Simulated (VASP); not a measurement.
**Geometry relaxation of CuO (part 1 of 6)**

The run: geometry relaxation of CuO (C2/c, 8 atoms in the cell). Method and program: Kohn-Sham DFT of a periodic cell, PBE, DFT+U, VASP PAW PBE potentials, recommended, spin-polarised (VASP 6.6.1).

The structure derives from an entry of the Crystallography Open Database.

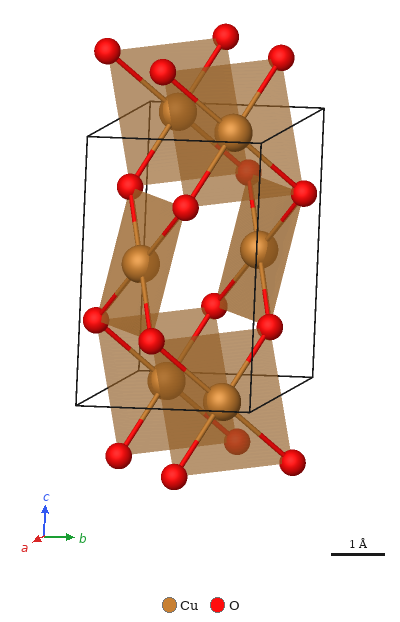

**Figure 1.** The input geometry (polyhedral view of the cell of the calculation, seen slightly off an axis; polyhedra are completed across the faces of the cell).

INCAR
```
PREC = Accurate
ENCUT = 600
EDIFF = 1E-6
ISMEAR = 0
SIGMA = 0.03
LREAL = F
LASPH = T
NELM = 150
ALGO = Normal
ISIF = 3
LWAVE = F
LCHARG = F
ISPIN = 2
MAGMOM = 1 -1 -1 1 0 0 0 0
LORBIT = 11
LMAXMIX = 4
LDAU = T
LDAUTYPE = 2
LDAUL = 2 -1
LDAUU = 4 0
LDAUJ = 0 0
LDAUPRINT = 1
GGA = PE
IBRION = 2
NSW = 90
EDIFFG = -0.01
AMIX = 0.2
BMIX = 1E-4
AMIX_MAG = 0.8
BMIX_MAG = 1E-4
KPAR = 4
```

KPOINTS
```
regular mesh
0
Gamma
  6 8 6
```

POSCAR
```
CuO
1.0
    4.6837000000      0.0000000000      0.0000000000
    0.0000000000      3.4226000000      0.0000000000
   -0.8500274300      0.0000000000      5.0578693900
Cu O
4 4
Direct
    0.2500000000      0.2500000000      0.0000000000
    0.2500000000      0.7500000000      0.5000000000
    0.7500000000      0.7500000000      0.0000000000
    0.7500000000      0.2500000000      0.5000000000
    0.5000000000      0.9184000000      0.2500000000
    0.5000000000      0.0816000000      0.7500000000
    0.0000000000      0.4184000000      0.2500000000
    0.0000000000      0.5816000000      0.7500000000
```

Hardware: 4 threads of Intel Xeon (Sapphire Rapids), 128 GiB of memory available, shared host.

Command:
```bash
cat potpaw_PBE.64/Cu/POTCAR potpaw_PBE.64/O/POTCAR > POTCAR
mpirun -np 4 vasp_std > vasp.out
```

OSZICAR
```
N       E                     dE             d eps       ncg     rms          rms(c)
DAV:   1     0.836974182553E+03    0.83697E+03   -0.35231E+04 16136   0.308E+03
DAV:   2     0.132817917079E+03   -0.70416E+03   -0.67595E+03 16256   0.618E+02
DAV:   3    -0.283329537416E+02   -0.16115E+03   -0.15371E+03 21760   0.295E+02
DAV:   4    -0.419753327032E+02   -0.13642E+02   -0.13452E+02 24024   0.918E+01
DAV:   5    -0.421666131542E+02   -0.19128E+00   -0.19115E+00 22800   0.144E+01    0.227E+01
DAV:   6    -0.340412016726E+02    0.81254E+01   -0.25517E+01 24664   0.107E+02    0.777E+00
DAV:   7    -0.342697504830E+02   -0.22855E+00   -0.11934E+01 26672   0.482E+01    0.502E+00
DAV:   8    -0.342198539105E+02    0.49897E-01   -0.14150E+00 22944   0.337E+01    0.326E+00
DAV:   9    -0.342506987552E+02   -0.30845E-01   -0.18859E-01 25272   0.136E+01    0.176E+00
DAV:  10    -0.342714953934E+02   -0.20797E-01   -0.10315E-01 28104   0.681E+00    0.479E-01
DAV:  11    -0.342743738602E+02   -0.28785E-02   -0.34141E-02 22920   0.518E+00    0.162E-01
DAV:  12    -0.342752973224E+02   -0.92346E-03   -0.63492E-03 24696   0.127E+00    0.134E-01
DAV:  13    -0.342754003966E+02   -0.10307E-03   -0.14204E-03 21400   0.143E+00    0.106E-01
DAV:  14    -0.342752828786E+02    0.11752E-03   -0.71070E-04 28328   0.649E-01    0.207E-02
DAV:  15    -0.342753071583E+02   -0.24280E-04   -0.20797E-04 23360   0.122E-01    0.173E-02
DAV:  16    -0.342753060023E+02    0.11560E-05   -0.58360E-06 16944   0.310E-02    0.103E-02
DAV:  17    -0.342753060762E+02   -0.73915E-07   -0.21146E-05 22744   0.348E-02    0.701E-03
DAV:  18    -0.342753051961E+02    0.88008E-06   -0.14149E-06  9912   0.181E-02
   1 F= -.34275305E+02 E0= -.34275295E+02  d E =-.342753E+02  mag=     0.0000
       N       E                     dE             d eps       ncg     rms          rms(c)
DAV:   1    -0.358857847028E+02   -0.16105E+01   -0.34784E+01 17880   0.107E+02    0.970E+00
DAV:   2    -0.347308272145E+02    0.11550E+01   -0.28745E+00 18824   0.457E+01    0.509E+00
DAV:   3    -0.343957227547E+02    0.33510E+00   -0.11269E+00 22832   0.176E+01    0.207E+00
DAV:   4    -0.343267649884E+02    0.68958E-01   -0.28646E-01 29168   0.134E+01    0.119E+00
DAV:   5    -0.343231611958E+02    0.36038E-02   -0.71197E-02 23512   0.836E+00    0.565E-01
DAV:   6    -0.343159705651E+02    0.71906E-02   -0.31725E-02 21584   0.143E+00    0.468E-01
DAV:   7    -0.343122381846E+02    0.37324E-02   -0.15353E-02 20768   0.333E+00    0.750E-02
DAV:   8    -0.343127022190E+02   -0.46403E-03   -0.38511E-03 21120   0.453E-01    0.845E-02
DAV:   9    -0.343126640606E+02    0.38158E-04   -0.53088E-04 26184   0.234E-01    0.310E-02
DAV:  10    -0.343126770091E+02   -0.12948E-04   -0.58092E-05 20216   0.145E-01    0.142E-02
DAV:  11    -0.343126776126E+02   -0.60357E-06   -0.37789E-05 24720   0.487E-02    0.476E-03
DAV:  12    -0.343126785341E+02   -0.92145E-06   -0.19895E-06 10088   0.219E-02
   2 F= -.34312679E+02 E0= -.34312677E+02  d E =-.373733E-01  mag=     0.0000
       N       E                     dE             d eps       ncg     rms          rms(c)
DAV:   1    -0.344150542057E+02   -0.10238E+00   -0.20727E+00 18464   0.254E+01    0.240E+00
DAV:   2    -0.343425744256E+02    0.72480E-01   -0.17444E-01 19728   0.110E+01    0.126E+00
DAV:   3    -0.343214970001E+02    0.21077E-01   -0.78978E-02 23424   0.479E+00    0.456E-01
DAV:   4    -0.343178376817E+02    0.36593E-02   -0.14127E-02 27600   0.315E+00    0.287E-01
DAV:   5    -0.343175971756E+02    0.24051E-03   -0.38460E-03 22856   0.199E+00    0.145E-01
DAV:   6    -0.343170551584E+02    0.54202E-03   -0.20676E-03 22504   0.431E-01    0.105E-01
DAV:   7    -0.343168874613E+02    0.16770E-03   -0.60797E-04 23776   0.602E-01    0.167E-02
DAV:   8    -0.343169060777E+02   -0.18616E-04   -0.13328E-04 22592   0.878E-02    0.164E-02
DAV:   9    -0.343169041878E+02    0.18900E-05   -0.15104E-05 23960   0.528E-02    0.592E-03
DAV:  10    -0.343169040638E+02    0.12394E-06   -0.22363E-06 10280   0.303E-02
   3 F= -.34316904E+02 E0= -.34316902E+02  d E =-.415989E-01  mag=     0.0000
       N       E                     dE             d eps       ncg     rms          rms(c)
DAV:   1    -0.343847125315E+02   -0.67808E-01   -0.40329E+00 20368   0.160E+01    0.177E+00
DAV:   2    -0.343639307784E+02    0.20782E-01   -0.15138E-01 23184   0.665E+00    0.120E+00
DAV:   3    -0.343435357288E+02    0.20395E-01   -0.21288E-02 24880   0.205E+00    0.630E-01
DAV:   4    -0.343371387134E+02    0.63970E-02   -0.94607E-03 27808   0.129E+00    0.202E-01
DAV:   5    -0.343366745784E+02    0.46414E-03   -0.36068E-03 24128   0.836E-01    0.616E-02
DAV:   6    -0.343367181996E+02   -0.43621E-04   -0.35670E-04 20640   0.252E-01    0.407E-02
DAV:   7    -0.343367616097E+02   -0.43410E-04   -0.77799E-05 19336   0.255E-01    0.259E-02
DAV:   8    -0.343367905852E+02   -0.28975E-04   -0.58387E-05 23976   0.894E-02    0.163E-02
DAV:   9    -0.343367999822E+02   -0.93971E-05   -0.15495E-05 27800   0.850E-02    0.606E-03
DAV:  10    -0.343368015788E+02   -0.15965E-05   -0.62314E-06 16600   0.344E-02    0.409E-03
DAV:  11    -0.343368020942E+02   -0.51545E-06   -0.11561E-06  8248   0.152E-02
   4 F= -.34336802E+02 E0= -.34336801E+02  d E =-.198980E-01  mag=     0.0000
       N       E                     dE             d eps       ncg     rms          rms(c)
DAV:   1    -0.347995972687E+02   -0.46280E+00   -0.35860E+01 21040   0.486E+01    0.521E+00
DAV:   2    -0.346159612334E+02    0.18364E+00   -0.12563E+00 22480   0.199E+01    0.355E+00
DAV:   3    -0.344380483374E+02    0.17791E+00   -0.18527E-01 25392   0.575E+00    0.189E+00
DAV:   4    -0.343827563766E+02    0.55292E-01   -0.81034E-02 26448   0.337E+00    0.667E-01
DAV:   5    -0.343768769403E+02    0.58794E-02   -0.42819E-02 24648   0.271E+00    0.202E-01
DAV:   6    -0.343771716913E+02   -0.29475E-03   -0.51729E-03 20512   0.999E-01    0.116E-01
DAV:   7    -0.343776172669E+02   -0.44558E-03   -0.79412E-04 29344   0.544E-01    0.686E-02
DAV:   8    -0.343777957193E+02   -0.17845E-03   -0.21715E-04 26704   0.282E-01    0.295E-02
DAV:   9    -0.343778456895E+02   -0.49970E-04   -0.50501E-05 25656   0.132E-01    0.142E-02
DAV:  10    -0.343778552876E+02   -0.95981E-05   -0.15577E-05 20704   0.597E-02    0.740E-03
DAV:  11    -0.343778578249E+02   -0.25373E-05   -0.32094E-06 12416   0.386E-02    0.293E-03
DAV:  12    -0.343778583779E+02   -0.55295E-06   -0.22741E-06 11856   0.196E-02
   5 F= -.34377858E+02 E0= -.34377858E+02  d E =-.609543E-01  mag=    -0.0000
       N       E                     dE             d eps       ncg     rms          rms(c)
DAV:   1    -0.359043939202E+02   -0.15265E+01   -0.13832E+02 21584   0.973E+01    0.100E+01
DAV:   2    -0.352662521864E+02    0.63814E+00   -0.46946E+00 21296   0.390E+01    0.691E+00
DAV:   3    -0.346166074584E+02    0.64964E+00   -0.63003E-01 26128   0.102E+01    0.384E+00
DAV:   4    -0.344006781621E+02    0.21593E+00   -0.36100E-01 25504   0.659E+00    0.147E+00
DAV:   5    -0.343755286543E+02    0.25150E-01   -0.27179E-01 25408   0.616E+00    0.751E-01
DAV:   6    -0.343712996036E+02    0.42291E-02   -0.47222E-02 26152   0.379E+00    0.241E-01
DAV:   7    -0.343728707678E+02   -0.15712E-02   -0.95684E-03 24344   0.961E-01    0.176E-01
DAV:   8    -0.343737177190E+02   -0.84695E-03   -0.14104E-03 27424   0.694E-01    0.570E-02
DAV:   9    -0.343739117259E+02   -0.19401E-03   -0.34713E-04 21888   0.243E-01    0.311E-02
DAV:  10    -0.343739646254E+02   -0.52900E-04   -0.94572E-05 23984   0.113E-01    0.272E-02
DAV:  11    -0.343739753473E+02   -0.10722E-04   -0.48711E-05 28152   0.121E-01    0.698E-03
DAV:  12    -0.343739777212E+02   -0.23739E-05   -0.12714E-05 20528   0.447E-02    0.425E-03
DAV:  13    -0.343739785318E+02   -0.81059E-06   -0.93903E-07  8376   0.211E-02
   6 F= -.34373979E+02 E0= -.34373979E+02  d E =-.570745E-01  mag=     0.0000
       N       E                     dE             d eps       ncg     rms          rms(c)
DAV:   1    -0.347430158180E+02   -0.36904E+00   -0.36076E+01 16256   0.432E+01    0.507E+00
DAV:   2    -0.346220564793E+02    0.12096E+00   -0.15354E+00 23520   0.169E+01    0.358E+00
DAV:   3    -0.344513898045E+02    0.17067E+00   -0.13655E-01 25920   0.573E+00    0.192E+00
DAV:   4    -0.343926385023E+02    0.58751E-01   -0.77487E-02 28256   0.410E+00    0.475E-01
DAV:   5    -0.343910873292E+02    0.15512E-02   -0.19475E-02 22000   0.192E+00    0.231E-01
DAV:   6    -0.343911207609E+02   -0.33432E-04   -0.46178E-03 29296   0.978E-01    0.126E-01
DAV:   7    -0.343912347722E+02   -0.11401E-03   -0.87696E-04 22304   0.706E-01    0.912E-02
DAV:   8    -0.343915369130E+02   -0.30214E-03   -0.10931E-03 25784   0.338E-01    0.665E-02
DAV:   9    -0.343915383878E+02   -0.14748E-05   -0.27653E-04 26008   0.248E-01    0.214E-02
DAV:  10    -0.343915476590E+02   -0.92712E-05   -0.63807E-05 20208   0.116E-01    0.124E-02
DAV:  11    -0.343915540938E+02   -0.64348E-05   -0.57448E-06 16296   0.623E-02    0.544E-03
DAV:  12    -0.343915560461E+02   -0.19523E-05   -0.38712E-06 13360   0.383E-02    0.257E-03
DAV:  13    -0.343915564896E+02   -0.44354E-06   -0.14897E-06  9880   0.188E-02
   7 F= -.34391556E+02 E0= -.34391556E+02  d E =-.746524E-01  mag=    -0.0000
       N       E                     dE             d eps       ncg     rms          rms(c)
DAV:   1    -0.344242694552E+02   -0.32713E-01   -0.24310E+00 21856   0.132E+01    0.126E+00
DAV:   2    -0.344145400820E+02    0.97294E-02   -0.87809E-02 22256   0.494E+00    0.796E-01
DAV:   3    -0.344072658773E+02    0.72742E-02   -0.11711E-02 24032   0.176E+00    0.432E-01
DAV:   4    -0.344045367176E+02    0.27292E-02   -0.45040E-03 28840   0.130E+00    0.154E-01
DAV:   5    -0.344044614539E+02    0.75264E-04   -0.77228E-04 23480   0.384E-01    0.981E-02
DAV:   6    -0.344043831814E+02    0.78272E-04   -0.10030E-03 29792   0.479E-01    0.541E-02
DAV:   7    -0.344043723620E+02    0.10819E-04   -0.21278E-04 27928   0.358E-01    0.204E-02
DAV:   8    -0.344043930783E+02   -0.20716E-04   -0.10215E-04 24976   0.874E-02    0.178E-02
DAV:   9    -0.344043924664E+02    0.61184E-06   -0.16941E-05 25360   0.494E-02    0.551E-03
DAV:  10    -0.344043931059E+02   -0.63946E-06   -0.42646E-06 13784   0.359E-02
   8 F= -.34404393E+02 E0= -.34404393E+02  d E =-.128366E-01  mag=     0.0000
       N       E                     dE             d eps       ncg     rms          rms(c)
DAV:   1    -0.346143456577E+02   -0.20995E+00   -0.21796E+01 22432   0.400E+01    0.374E+00
DAV:   2    -0.345290024151E+02    0.85343E-01   -0.74579E-01 21984   0.148E+01    0.237E+00
DAV:   3    -0.344652627592E+02    0.63740E-01   -0.10135E-01 24288   0.498E+00    0.129E+00
DAV:   4    -0.344414363640E+02    0.23826E-01   -0.38466E-02 28720   0.352E+00    0.481E-01
DAV:   5    -0.344399962611E+02    0.14401E-02   -0.62891E-03 24944   0.129E+00    0.260E-01
DAV:   6    -0.344393478181E+02    0.64844E-03   -0.64472E-03 26728   0.101E+00    0.134E-01
DAV:   7    -0.344393579072E+02   -0.10089E-04   -0.15021E-03 24008   0.960E-01    0.583E-02
DAV:   8    -0.344395339707E+02   -0.17606E-03   -0.80873E-04 25176   0.275E-01    0.524E-02
DAV:   9    -0.344395222127E+02    0.11758E-04   -0.20963E-04 25984   0.176E-01    0.125E-02
DAV:  10    -0.344395294896E+02   -0.72769E-05   -0.31394E-05 18352   0.113E-01    0.788E-03
DAV:  11    -0.344395320763E+02   -0.25867E-05   -0.41613E-06 13616   0.519E-02    0.365E-03
DAV:  12    -0.344395331378E+02   -0.10615E-05   -0.18522E-06 10568   0.239E-02    0.194E-03
DAV:  13    -0.344395334897E+02   -0.35188E-06   -0.50180E-07  8144   0.174E-02
   9 F= -.34439533E+02 E0= -.34439533E+02  d E =-.479770E-01  mag=     0.0000
       N       E                     dE             d eps       ncg     rms          rms(c)
DAV:   1    -0.351389282731E+02   -0.69940E+00   -0.86032E+01 23224   0.812E+01    0.727E+00
DAV:   2    -0.348331454060E+02    0.30578E+00   -0.27940E+00 21808   0.296E+01    0.465E+00
DAV:   3    -0.345975384679E+02    0.23561E+00   -0.35402E-01 25072   0.887E+00    0.262E+00
DAV:   4    -0.345039192388E+02    0.93619E-01   -0.15063E-01 28072   0.599E+00    0.102E+00
DAV:   5    -0.344936429279E+02    0.10276E-01   -0.28150E-02 28240   0.320E+00    0.415E-01
DAV:   6    -0.344925435222E+02    0.10994E-02   -0.15023E-02 24208   0.125E+00    0.204E-01
DAV:   7    -0.344927335414E+02   -0.19002E-03   -0.29428E-03 22496   0.140E+00    0.106E-01
DAV:   8    -0.344932662641E+02   -0.53272E-03   -0.16933E-03 25632   0.444E-01    0.806E-02
DAV:   9    -0.344932926654E+02   -0.26401E-04   -0.55140E-04 25912   0.294E-01    0.219E-02
DAV:  10    -0.344933176992E+02   -0.25034E-04   -0.89422E-05 19312   0.214E-01    0.142E-02
DAV:  11    -0.344933244713E+02   -0.67721E-05   -0.23471E-05 21880   0.997E-02    0.836E-03
DAV:  12    -0.344933276832E+02   -0.32120E-05   -0.77631E-06 17176   0.486E-02    0.324E-03
DAV:  13    -0.344933286450E+02   -0.96176E-06   -0.24530E-06 12032   0.312E-02
  10 F= -.34493329E+02 E0= -.34493329E+02  d E =-.101772E+00  mag=     0.0000
       N       E                     dE             d eps       ncg     rms          rms(c)
DAV:   1    -0.365531713510E+02   -0.20598E+01   -0.33397E+02 23712   0.167E+02    0.138E+01
DAV:   2    -0.357278568091E+02    0.82531E+00   -0.11621E+01 21200   0.594E+01    0.899E+00
DAV:   3    -0.349719644165E+02    0.75589E+00   -0.10650E+00 25632   0.142E+01    0.565E+00
DAV:   4    -0.345576884075E+02    0.41428E+00   -0.95096E-01 25840   0.116E+01    0.224E+00
DAV:   5    -0.345085790871E+02    0.49109E-01   -0.29227E-01 29960   0.106E+01    0.108E+00
DAV:   6    -0.345030010854E+02    0.55780E-02   -0.69681E-02 24120   0.489E+00    0.426E-01
DAV:   7    -0.345031940574E+02   -0.19297E-03   -0.17033E-02 26984   0.208E+00    0.203E-01
DAV:   8    -0.345050948200E+02   -0.19008E-02   -0.40952E-03 25168   0.105E+00    0.112E-01
DAV:   9    -0.345052265963E+02   -0.13178E-03   -0.11125E-03 25248   0.574E-01    0.408E-02
DAV:  10    -0.345053182145E+02   -0.91618E-04   -0.17711E-04 21864   0.223E-01    0.290E-02
DAV:  11    -0.345053328292E+02   -0.14615E-04   -0.41663E-05 23672   0.136E-01    0.161E-02
DAV:  12    -0.345053432338E+02   -0.10405E-04   -0.35152E-05 25520   0.114E-01    0.632E-03
DAV:  13    -0.345053457430E+02   -0.25091E-05   -0.62237E-06 16000   0.405E-02    0.432E-03
DAV:  14    -0.345053463865E+02   -0.64354E-06   -0.18683E-06 10080   0.261E-02
  11 F= -.34505346E+02 E0= -.34505346E+02  d E =-.113790E+00  mag=     0.0000
       N       E                     dE             d eps       ncg     rms          rms(c)
DAV:   1    -0.350168782012E+02   -0.51153E+00   -0.11027E+02 16704   0.763E+01    0.794E+00
DAV:   2    -0.349155251049E+02    0.10135E+00   -0.53119E+00 23200   0.283E+01    0.521E+00
DAV:   3    -0.346576278145E+02    0.25790E+00   -0.27659E-01 24784   0.110E+01    0.314E+00
DAV:   4    -0.345266420330E+02    0.13099E+00   -0.12074E-01 27424   0.724E+00    0.112E+00
DAV:   5    -0.345173048559E+02    0.93372E-02   -0.52985E-02 25112   0.350E+00    0.548E-01
DAV:   6    -0.345163053377E+02    0.99952E-03   -0.15452E-02 28160   0.340E+00    0.217E-01
DAV:   7    -0.345170236319E+02   -0.71829E-03   -0.76877E-03 24368   0.132E+00    0.129E-01
DAV:   8    -0.345172940944E+02   -0.27046E-03   -0.12164E-03 22888   0.370E-01    0.629E-02
DAV:   9    -0.345175008127E+02   -0.20672E-03   -0.19353E-04 25216   0.298E-01    0.323E-02
DAV:  10    -0.345175077002E+02   -0.68875E-05   -0.10307E-04 21280   0.129E-01    0.182E-02
DAV:  11    -0.345175178146E+02   -0.10114E-04   -0.12642E-05 25680   0.839E-02    0.905E-03
DAV:  12    -0.345175205671E+02   -0.27525E-05   -0.76369E-06 19048   0.392E-02    0.466E-03
DAV:  13    -0.345175217707E+02   -0.12036E-05   -0.12581E-06  8200   0.425E-02    0.271E-03
DAV:  14    -0.345175221899E+02   -0.41924E-06   -0.15992E-06 10464   0.177E-02
  12 F= -.34517522E+02 E0= -.34517522E+02  d E =-.125966E+00  mag=     0.0000
       N       E                     dE             d eps       ncg     rms          rms(c)
DAV:   1    -0.346241186192E+02   -0.10660E+00   -0.15960E+01 17088   0.292E+01    0.299E+00
DAV:   2    -0.346169518569E+02    0.71668E-02   -0.67284E-01 23008   0.110E+01    0.210E+00
DAV:   3    -0.345747166286E+02    0.42235E-01   -0.26369E-02 27472   0.293E+00    0.126E+00
DAV:   4    -0.345511203910E+02    0.23596E-01   -0.23975E-02 27872   0.308E+00    0.254E-01
DAV:   5    -0.345516293225E+02   -0.50893E-03   -0.43497E-03 23232   0.855E-01    0.186E-01
DAV:   6    -0.345516587518E+02   -0.29429E-04   -0.39878E-03 29872   0.105E+00    0.899E-02
DAV:   7    -0.345516691977E+02   -0.10446E-04   -0.61952E-04 25440   0.521E-01    0.508E-02
DAV:   8    -0.345517455940E+02   -0.76396E-04   -0.30489E-04 25168   0.186E-01    0.293E-02
DAV:   9    -0.345517635450E+02   -0.17951E-04   -0.30789E-05 25992   0.100E-01    0.165E-02
DAV:  10    -0.345517655898E+02   -0.20449E-05   -0.24508E-05 23136   0.687E-02    0.697E-03
DAV:  11    -0.345517672346E+02   -0.16447E-05   -0.19991E-06 10520   0.409E-02    0.337E-03
DAV:  12    -0.345517678951E+02   -0.66052E-06   -0.15453E-06  9808   0.254E-02
  13 F= -.34551768E+02 E0= -.34551768E+02  d E =-.342457E-01  mag=     0.0000
       N       E                     dE             d eps       ncg     rms          rms(c)
DAV:   1    -0.347939796915E+02   -0.24221E+00   -0.43806E+01 16816   0.483E+01    0.505E+00
DAV:   2    -0.347658730449E+02    0.28107E-01   -0.18926E+00 23360   0.178E+01    0.351E+00
DAV:   3    -0.346482060267E+02    0.11767E+00   -0.76490E-02 27616   0.522E+00    0.210E+00
DAV:   4    -0.345835030870E+02    0.64703E-01   -0.60711E-02 27712   0.509E+00    0.418E-01
DAV:   5    -0.345848410403E+02   -0.13380E-02   -0.12282E-02 23504   0.142E+00    0.292E-01
DAV:   6    -0.345848242371E+02    0.16803E-04   -0.82248E-03 30208   0.171E+00    0.139E-01
DAV:   7    -0.345849293478E+02   -0.10511E-03   -0.16351E-03 23824   0.905E-01    0.811E-02
DAV:   8    -0.345851242408E+02   -0.19489E-03   -0.71600E-04 24928   0.276E-01    0.447E-02
DAV:   9    -0.345851736580E+02   -0.49417E-04   -0.83255E-05 26776   0.164E-01    0.229E-02
DAV:  10    -0.345851806093E+02   -0.69512E-05   -0.52695E-05 22152   0.935E-02    0.105E-02
DAV:  11    -0.345851851516E+02   -0.45424E-05   -0.45124E-06 15968   0.586E-02    0.525E-03
DAV:  12    -0.345851867537E+02   -0.16021E-05   -0.30355E-06 12304   0.372E-02    0.225E-03
```

The PBE+U cell relaxation behind this (8 atoms in its input) needed 46 min on 4 MPI ranks of Intel Xeon Platinum 8488C (Sapphire Rapids). The machine was shared, so the time is rough.
